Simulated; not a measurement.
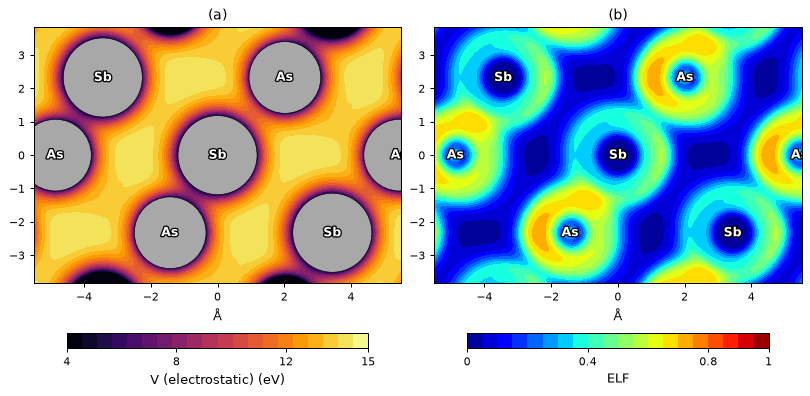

*SbAs. (a) electrostatic potential (local pseudopotential plus Hartree) felt by an electron; (b) ELF on the (110) plane of the conventional cell. Grey discs cover the atomic cores in the potential map.*

Space group R3m; a structure from a database of computed crystals, not necessarily the ambient phase; computed pressure about 5 GPa in this cell.

The calculation used an electronic-structure code, Kohn-Sham DFT of a periodic cell, PBE, built-in PAW.

```yaml
crystal:
  lattice:
    - [-2.01554, 3.49102, 0.00000]
    - [4.03109, 0.00000, 0.00000]
    - [0.00000, 0.00000, -10.31912]
  atoms:
    - { symbol: Sb, position: [0.33333, 0.66667, 0.90212] }
    - { symbol: Sb, position: [0.66667, 0.33333, 0.56878] }
    - { symbol: Sb, position: [0.00000, 0.00000, 0.23545] }
    - { symbol: As, position: [0.00000, 0.00000, 0.76455] }
    - { symbol: As, position: [0.33333, 0.66667, 0.43121] }
    - { symbol: As, position: [0.66667, 0.33333, 0.09788] }
```

### What does the map show?

Atoms in the plane: Sb and As.
Sb–As (2.73 Å): the ELF peaks at about 0.70 between the atoms.
Sb–As (3.08 Å): the ELF is about 0.40 at the midpoint.
Outside the cores the potential energy rises away from the atoms and is highest about 2.4 Å from the nearest atoms; its zero is arbitrary.

### Does the calculation make it a metal, or give it a gap?

It is metallic or semimetallic at this level of theory: no gap opens.

Timing: the PBE cell relaxation behind this (2 atoms in its input) took 35 s on 2 threads of Arm Neoverse V1, with a peak memory of 0.39 GiB. Command: `dft run input.yaml --threads 2 --pin off --max-ram 5632MiB --backend cpu --events-out ev --progress --plain --runs-dir out`. The host was shared, and the program was a development build.
